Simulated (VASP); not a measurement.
**NiO2: single-point calculation**

NiO2 (3 atoms in the cell), computed with Kohn-Sham DFT of a periodic cell, PBE, VASP PAW PBE potentials, recommended, spin-polarised (VASP 6.6.1).

The structure derives from an entry of the Crystallography Open Database. It belongs to a series of runs on one base structure; here: grid = ENCUT=460 k=14x14x7 ISMEAR=0 SIGMA=0.05 PREC=Accurate EDIFF=1e-06 LREAL=False ADDGRID=False LASPH=True.

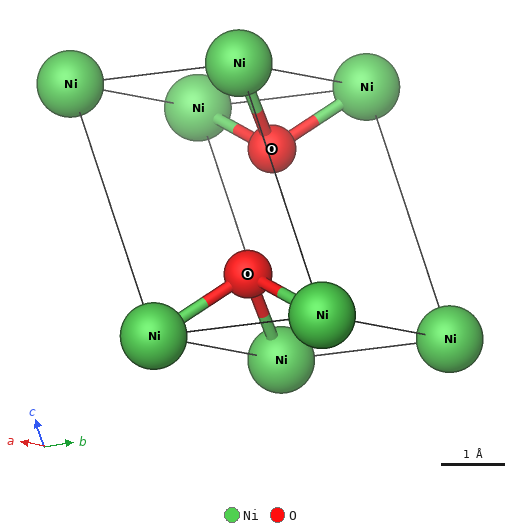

The structure as given in the input (ball-and-stick view of the reduced cell, seen at an oblique angle). Near neighbours in the crystal (not all of them lie inside the picture): Ni has 6 O at 1.92 to 1.95 Å; O has 3 Ni at 1.92 to 1.95 Å.

## INCAR
```
SYSTEM = NiO2
PREC     = Accurate       ! precision mode
ENCUT    = 460            ! plane-wave cutoff, eV
EDIFF    = 1E-6           ! SCF threshold, eV
ISMEAR   = 0              ! smearing method
SIGMA    = 0.05           ! smearing width, eV
LREAL    = .False.        ! projectors in reciprocal space
LASPH    = .True.         ! aspherical terms in the spheres
NELM     = 100            ! most SCF steps
ALGO     = Normal         ! electronic algorithm
ISIF     = 2              ! what is computed and relaxed
LWAVE    = .False.        ! write WAVECAR
LCHARG   = .False.        ! write CHGCAR
ISPIN    = 2              ! spin polarisation
MAGMOM   = 1 0 0          ! initial moments
LORBIT   = 11             ! projections on sites
LMAXMIX  = 4              ! l up to which the mixer works
GGA      = PE             ! functional
ADDGRID  = .False.
```

## KPOINTS
```
regular mesh
0
Gamma
  14 14 7
  0 0 0
```

## POSCAR
```
NiO2
1.0
    2.4377000000     -1.4070500000      0.0000000000
    2.4377000000      1.4070500000      0.0000000000
   -1.6073222799      0.0000000000      4.5253057372
Ni O
1 2
Direct
    0.0000000000      0.0000000000      0.0000000000
    0.2620000000      0.2620000000      0.7690000000
    0.7380000000      0.7380000000      0.2310000000
```

Hardware: 1 thread of Intel Xeon (Granite Rapids), 64 GiB of memory available, shared host.

Launch command:
```bash
cat potpaw_PBE.64/Ni/POTCAR potpaw_PBE.64/O/POTCAR > POTCAR
mpirun -np 1 vasp_std > vasp.out
```

## OSZICAR
```
N       E                     dE             d eps       ncg     rms          rms(c)
DAV:   1     0.139601894318E+03    0.13960E+03   -0.10584E+04 24280   0.144E+03
DAV:   2    -0.141401819507E+02   -0.15374E+03   -0.14621E+03 26384   0.316E+02
DAV:   3    -0.249809521309E+02   -0.10841E+02   -0.10724E+02 29624   0.975E+01
DAV:   4    -0.251147389060E+02   -0.13379E+00   -0.13373E+00 29432   0.115E+01
DAV:   5    -0.251173876623E+02   -0.26488E-02   -0.26484E-02 30488   0.146E+00    0.270E+01
DAV:   6    -0.342006491762E+02   -0.90833E+01   -0.71191E+01 29568   0.194E+02    0.487E+01
DAV:   7    -0.174252318975E+02    0.16775E+02   -0.23011E+01 25896   0.115E+02    0.761E+00
DAV:   8    -0.173277307500E+02    0.97501E-01   -0.32305E+00 35880   0.399E+01    0.391E+00
DAV:   9    -0.174555015472E+02   -0.12777E+00   -0.10420E+00 35152   0.324E+01    0.421E+00
DAV:  10    -0.172844875210E+02    0.17101E+00   -0.21522E-01 29784   0.154E+01    0.120E+00
DAV:  11    -0.172721494271E+02    0.12338E-01   -0.64767E-02 34832   0.749E+00    0.431E-01
DAV:  12    -0.172717134162E+02    0.43601E-03   -0.10851E-02 33784   0.236E+00    0.112E-01
DAV:  13    -0.172717526464E+02   -0.39230E-04   -0.12554E-03 31960   0.306E-01    0.812E-02
DAV:  14    -0.172717017119E+02    0.50935E-04   -0.11023E-04 36464   0.203E-01    0.278E-02
DAV:  15    -0.172716993230E+02    0.23888E-05   -0.20971E-05 34848   0.938E-02    0.703E-03
DAV:  16    -0.172716990117E+02    0.31137E-06   -0.19501E-06 24488   0.178E-02
   1 F= -.17271699E+02 E0= -.17271699E+02  d E =-.834006E-19  mag=    -0.0000
```

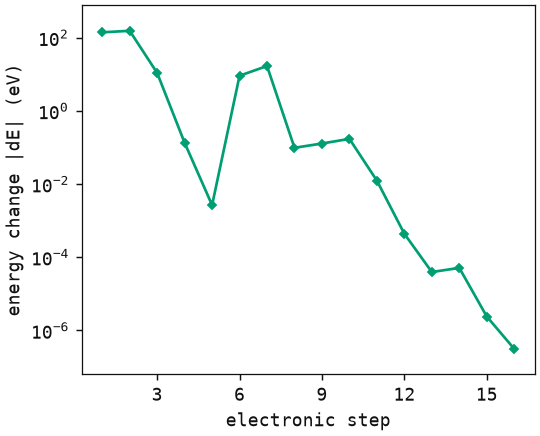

Convergence of the self-consistent field: energy change |dE| against the electronic step. It takes 16 electronic steps. The density is held fixed in the first few steps, and dE rises again when its update begins.

## Parts of OUTCAR
```
SYSTEM = NiO2
   PREC = Accurate
   ENCUT = 460
   EDIFF = 1E-6
   ISMEAR = 0
   LREAL = .False.
   LASPH = .True.
   NELM = 100
   ISIF = 2
   ISPIN = 2
   LORBIT = 11
   GGA = PE

 Found    372 irreducible k-points:

 Following reciprocal coordinates:
            Coordinates               Weight
  0.000000  0.000000  0.000000      1.000000
  0.071429  0.000000 -0.000000      4.000000
  0.142857 -0.000000 -0.000000      4.000000
  0.214286  0.000000 -0.000000      4.000000
  0.285714  0.000000 -0.000000      4.000000
  0.357143  0.000000 -0.000000      4.000000
   k-points           NKPTS =    372   k-points in BZ     NKDIM =    372   number of bands    NBANDS=     16
   number of dos      NEDOS =    301   number of ions     NIONS =      3
   total plane-waves  NPLWV =  14400
   dimension x,y,z NGX =    20 NGY =   20 NGZ =   36
   dimension x,y,z NGXF=    40 NGYF=   40 NGZF=   72
   ions per type =               1   2
   NGX,Y,Z   is equivalent  to a cutoff of  11.81, 11.81, 12.46 a.u.
   NGXF,Y,Z  is equivalent  to a cutoff of  23.63, 23.63, 24.93 a.u.
 SYSTEM =  NiO2
   PREC   = accura    normal or accurate (medium, high low for compatibility)
   ISTART =      0    job   : 0-new  1-cont  2-samecut
   ICHARG =      2    charge: 1-file 2-atom 10-const
   ISPIN  =      2    spin polarized calculation?
   LNONCOLLINEAR =      F non collinear calculations
   LSORBIT =      F    spin-orbit coupling
   LASPH  =      T    aspherical Exc in radial PAW
   ENCUT  =  460.0 eV  33.81 Ry    5.81 a.u.   4.92  4.92  8.40*2*pi/ulx,y,z
   NELM   =    100;   NELMIN=  2; NELMDL= -5     # of ELM steps
   EDIFF  = 0.1E-05   stopping-criterion for ELM
   LREAL  =      F    real-space projection
   EDIFFG = 0.1E-04   stopping-criterion for IOM
   NSW    =      0    number of steps for IOM
   IBRION =     -1    ionic relax: 0-MD 1-quasi-New 2-CG
   NFREE  =      0    steps in history (QN), initial steepest desc. (CG)
   ISIF   =      2    stress and relaxation
   ISYM   =      2    0-nonsym 1-usesym 2-fastsym
   POTIM  = 0.5000    time-step for ionic-motion
   TEBEG  =    0.0;   TEEND  =   0.0 temperature during run
   PSTRESS=    0.0 pullay stress
   NELECT =      22.0000    total number of electrons
   NUPDOWN=      -1.0000    fix difference up-down
   EMIN   =  10.00;   EMAX   =-10.00  energy-range for DOS
   EFERMI =   0.00;   METHOD = LEGACY
   ISMEAR =     0;   SIGMA  =   0.05  broadening in eV -4-tet -1-fermi 0-gaus
   EFERMI_NEDOS =   21; number of points for ismear=-14 and -15
   IALGO  =     38    algorithm
   IMIX   =      4    mixing-type and parameters
     AMIX     =   0.40;   BMIX     =  1.00
     AMIX_MAG =   1.60;   BMIX_MAG =  1.00
  volume/ion in A,a.u.               =      10.35        69.83
  Fermi-wavevector in a.u.,A,eV,Ry     =   1.459575  2.758197 28.985306  2.130360
  Thomas-Fermi vector in A             =   2.576126
   LORBIT       =     11    0 simple, 1 ext, 2 COOP (PROOUT), +10 PAW based schemes
   GGA     = PE    functional components
   LHFCALC =     F    Hartree Fock is set to
   AEXX    =    0.0000 exact exchange contribution
   IVDW    =     0    specifies the selected vdW correction
   LEPSILON=     F    determine dielectric tensor
   LRPA    =     F    only Hartree local field effects (RPA)
 spin polarized calculation
 Gauss-broadening in eV      SIGMA  =   0.05
  energy-cutoff  :      460.00
  volume of cell :       31.04
 maximum number of plane-waves:       711
   NGX =  9   NGY =  9   NGZ = 17

 number of electron      22.0000003 magnetization       0.0000753

 number of electron      22.0000003 magnetization      -0.0000011

 Free energy of the ion-electron system (eV)
  ---------------------------------------------------
  ext. energy  EPLUGINS =         0.00000000
  ---------------------------------------------------
  free energy    TOTEN  =       -17.27169901 eV

  energy without entropy =      -17.27169901  energy(sigma->0) =      -17.27169901

 E-fermi :   2.9906     XC(G=0): -11.0243     alpha+bet :-10.5943

 val. band max:        2.6984624420   @ k =   0.1429   0.1429   0.4286
 cond. band min:       3.4708012747   @ k =   0.2857   0.2857   0.4286
 fundamental gap:      0.7723388327
 Fermi energy:         2.9906350162

 spin component 1

 k-point     1 :       0.0000    0.0000    0.0000
  band No.  band energies     occupation
      1     -16.2116      1.00000
      2     -14.2555      1.00000
      3      -2.8936      1.00000
      4      -1.9357      1.00000
      5      -1.8566      1.00000
      6       0.7654      1.00000
      7       0.8065      1.00000
      8       1.9513      1.00000
      9       2.0190      1.00000
     10       2.0767      1.00000
     11       2.3486      1.00000
     12       4.5573      0.00000
     13       4.6725      0.00000
     14      10.1265      0.00000
     15      13.7605      0.00000
     16      18.3070      0.00000

 k-point     2 :       0.0714    0.0000   -0.0000
  band No.  band energies     occupation
      1     -16.1491      1.00000
      2     -14.2531      1.00000
      3      -2.8100      1.00000
      4      -1.9545      1.00000
      5      -1.8321      1.00000
      6       0.6198      1.00000
      7       0.6890      1.00000
      8       1.7366      1.00000
      9       2.0778      1.00000
     10       2.1790      1.00000
     11       2.3834      1.00000
     12       4.4711      0.00000
     13       4.5823      0.00000
     14      10.3898      0.00000
     15      14.0253      0.00000
     16      18.2535      0.00000

 k-point     3 :       0.1429   -0.0000   -0.0000
  band No.  band energies     occupation
      1     -15.9696      1.00000
      2     -14.2476      1.00000
      3      -2.5770      1.00000
      4      -2.0078      1.00000
      5      -1.7436      1.00000
      6       0.1156      1.00000
      7       0.4569      1.00000
      8       1.5017      1.00000
      9       2.1668      1.00000
     10       2.2021      1.00000
     11       2.4292      1.00000
     12       4.1719      0.00000
     13       4.4707      0.00000
     14      11.0898      0.00000
     15      14.7321      0.00000
     16      18.1019      0.00000

 k-point     4 :       0.2143    0.0000   -0.0000
  band No.  band energies     occupation
      1     -15.6941      1.00000
      2     -14.2428      1.00000
      3      -2.3140      1.00000
      4      -1.9618      1.00000
      5      -1.6208      1.00000
      6      -0.6427      1.00000
      7       0.2509      1.00000
      8       1.3669      1.00000
      9       1.9831      1.00000
     10       2.2263      1.00000
     11       2.3792      1.00000
     12       3.9154      0.00000
     13       4.3878      0.00000
     14      12.0336      0.00000
     15      15.6806      0.00000
     16      17.8497      0.00000

 k-point     5 :       0.2857    0.0000   -0.0000
  band No.  band energies     occupation
      1     -15.3586      1.00000
      2     -14.2478      1.00000
      3      -2.2911      1.00000
      4      -1.6105      1.00000
      5      -1.5187      1.00000
      6      -1.3629      1.00000
      7       0.1712      1.00000
      8       1.2088      1.00000
      9       1.5854      1.00000
     10       2.0852      1.00000
     11       2.2885      1.00000
     12       3.8586      0.00000
     13       4.3631      0.00000
     14      13.0328      0.00000
     15      16.5927      0.00000
     16      17.4120      0.00000

 k-point     6 :       0.3571    0.0000   -0.0000
  band No.  band energies     occupation
      1     -15.0131      1.00000
      2     -14.2759      1.00000
      3      -2.5363      1.00000
      4      -1.7428      1.00000
      5      -1.4785      1.00000
      6      -1.1384      1.00000
      7       0.2712      1.00000
      8       0.8181      1.00000
      9       1.3661      1.00000
     10       1.7984      1.00000
     11       2.1348      1.00000
     12       3.9190      0.00000
     13       4.3878      0.00000
     14      13.9381      0.00000
     15      16.5575      0.00000
     16      17.4413      0.00000

 [... further k-points ...]

 spin component 2

 k-point     1 :       0.0000    0.0000    0.0000
  band No.  band energies     occupation
      1     -16.2116      1.00000
      2     -14.2555      1.00000
      3      -2.8935      1.00000
      4      -1.9357      1.00000
      5      -1.8565      1.00000
      6       0.7656      1.00000
      7       0.8067      1.00000
      8       1.9513      1.00000
      9       2.0190      1.00000
     10       2.0770      1.00000
     11       2.3486      1.00000
     12       4.5573      0.00000
     13       4.6726      0.00000
     14      10.1265      0.00000
     15      13.7605      0.00000
     16      18.3070      0.00000

 k-point     2 :       0.0714    0.0000   -0.0000
  band No.  band energies     occupation
      1     -16.1491      1.00000
      2     -14.2531      1.00000
      3      -2.8100      1.00000
      4      -1.9545      1.00000
      5      -1.8321      1.00000
      6       0.6200      1.00000
      7       0.6893      1.00000
      8       1.7367      1.00000
      9       2.0778      1.00000
     10       2.1792      1.00000
     11       2.3834      1.00000
     12       4.4711      0.00000
     13       4.5824      0.00000
     14      10.3898      0.00000
     15      14.0253      0.00000
     16      18.2535      0.00000

 k-point     3 :       0.1429   -0.0000   -0.0000
  band No.  band energies     occupation
      1     -15.9696      1.00000
      2     -14.2476      1.00000
      3      -2.5769      1.00000
      4      -2.0078      1.00000
      5      -1.7435      1.00000
      6       0.1158      1.00000
      7       0.4571      1.00000
      8       1.5018      1.00000
      9       2.1669      1.00000
     10       2.2021      1.00000
     11       2.4293      1.00000
     12       4.1720      0.00000
     13       4.4707      0.00000
     14      11.0898      0.00000
     15      14.7321      0.00000
     16      18.1019      0.00000

 k-point     4 :       0.2143    0.0000   -0.0000
  band No.  band energies     occupation
      1     -15.6942      1.00000
      2     -14.2428      1.00000
      3      -2.3140      1.00000
      4      -1.9617      1.00000
      5      -1.6207      1.00000
      6      -0.6426      1.00000
      7       0.2511      1.00000
      8       1.3671      1.00000
      9       1.9832      1.00000
     10       2.2265      1.00000
     11       2.3793      1.00000
     12       3.9155      0.00000
     13       4.3878      0.00000
     14      12.0337      0.00000
     15      15.6806      0.00000
     16      17.8498      0.00000

 k-point     5 :       0.2857    0.0000   -0.0000
  band No.  band energies     occupation
      1     -15.3586      1.00000
      2     -14.2478      1.00000
      3      -2.2911      1.00000
      4      -1.6105      1.00000
      5      -1.5187      1.00000
      6      -1.3629      1.00000
      7       0.1713      1.00000
      8       1.2089      1.00000
      9       1.5855      1.00000
     10       2.0853      1.00000
     11       2.2887      1.00000
     12       3.8586      0.00000
     13       4.3631      0.00000
     14      13.0328      0.00000
     15      16.5927      0.00000
     16      17.4120      0.00000

 k-point     6 :       0.3571    0.0000   -0.0000
  band No.  band energies     occupation
      1     -15.0131      1.00000
      2     -14.2759      1.00000
      3      -2.5362      1.00000
      4      -1.7428      1.00000
      5      -1.4785      1.00000
      6      -1.1383      1.00000
      7       0.2713      1.00000
      8       0.8181      1.00000
      9       1.3663      1.00000
     10       1.7985      1.00000
     11       2.1350      1.00000
     12       3.9190      0.00000
     13       4.3878      0.00000
     14      13.9381      0.00000
     15      16.5575      0.00000
     16      17.4413      0.00000

 [... further k-points ...]

------------------------ aborting loop because EDIFF is reached ----------------------------------------

  FORCE on cell =-STRESS in cart. coord.  units (eV):
  Direction    XX          YY          ZZ          XY          YZ          ZX
  --------------------------------------------------------------------------------------
  -------------------------------------------------------------------------------------
  Total       -1.6792508     -1.4016674     -2.9788708      0.0000000      0.0000000      0.4447062
  in kB      -86.6679306    -72.3415555   -153.7427133      0.0000000      0.0000000     22.9517611
  external PRESSURE =    -104.2507331 kB  Pullay stress =       0.0000000 kB

 VOLUME and BASIS-vectors are now :
 -----------------------------------------------------------------------------
  energy-cutoff  :      460.00
  volume of cell :       31.04
      direct lattice vectors                 reciprocal lattice vectors
     2.437700000 -1.407050000  0.000000000     0.205111375 -0.355353399  0.072852555
     2.437700000  1.407050000  0.000000000     0.205111375  0.355353399  0.072852555
    -1.607322280  0.000000000  4.525305737     0.000000000  0.000000000  0.220979544

 POSITION                                       TOTAL-FORCE (eV/Angst)
 -----------------------------------------------------------------------------------
      0.00000      0.00000      0.00000         0.000000      0.000000      0.000000
      0.04132      0.00000      3.47996        -0.218499     -0.000000      1.675222
      3.22675      0.00000      1.04535         0.218499     -0.000000     -1.675222
 -----------------------------------------------------------------------------------
    total drift:                                0.000000     -0.000000     -0.000000

  FREE ENERGIE OF THE ION-ELECTRON SYSTEM (eV)
  ---------------------------------------------------
  free  energy   TOTEN  =       -17.2716990117 eV

  energy  without entropy=      -17.2716990117  energy(sigma->0) =      -17.27169901

 total charge

# of ion       s       p       d       tot
------------------------------------------
    1        0.459   0.685   8.146   9.290
    2        1.605   3.271   0.000   4.876
    3        1.605   3.271   0.000   4.876
--------------------------------------------------
tot          3.669   7.226   8.146  19.041

 magnetization (x)

# of ion       s       p       d       tot
------------------------------------------
    1       -0.000  -0.000   0.000   0.000
    2        0.000  -0.000   0.000  -0.000
    3        0.000  -0.000   0.000  -0.000
--------------------------------------------------
tot         -0.000  -0.000   0.000   0.000
```

## CONTCAR
```
NiO2
   1.00000000000000
     2.4377000000000000   -1.4070499999999999    0.0000000000000000
     2.4377000000000000    1.4070499999999999    0.0000000000000000
    -1.6073222799000000    0.0000000000000000    4.5253057372000001
  Ni              O
     1     2
Direct
     0.0000000000000000    0.0000000000000000    0.0000000000000000
     0.2620000000000005    0.2620000000000005    0.7689999999999984
     0.7379999999999995    0.7379999999999995    0.2310000000000016

  0.00000000E+00  0.00000000E+00  0.00000000E+00
  0.00000000E+00  0.00000000E+00  0.00000000E+00
  0.00000000E+00  0.00000000E+00  0.00000000E+00
```

## Summary

- outcome: converged
- space group (tolerance 0.01 Å): C2/m (12)
- electrons treated: 22
- free energy: −17.2717 eV
- Fermi energy: 2.991 eV
- gap on the k-point mesh: 0.77 eV
- net moment of the cell: 0.00 μB
- pressure: −10.43 GPa
- largest force (length of the vector): 1.689 eV/Å
- wall time: 2.4 min
- peak memory: 0.34 GiB

## Notes

Settings chosen away from the usual ones: grid = ENCUT=460 k=14x14x7 ISMEAR=0 SIGMA=0.05 PREC=Accurate EDIFF=1e-06 LREAL=False ADDGRID=False LASPH=True. The settings depart from the standard set-up of this series, which can bear on the numbers. Semilocal DFT without U tends to delocalise the d electrons of such compounds and to underestimate the gap.
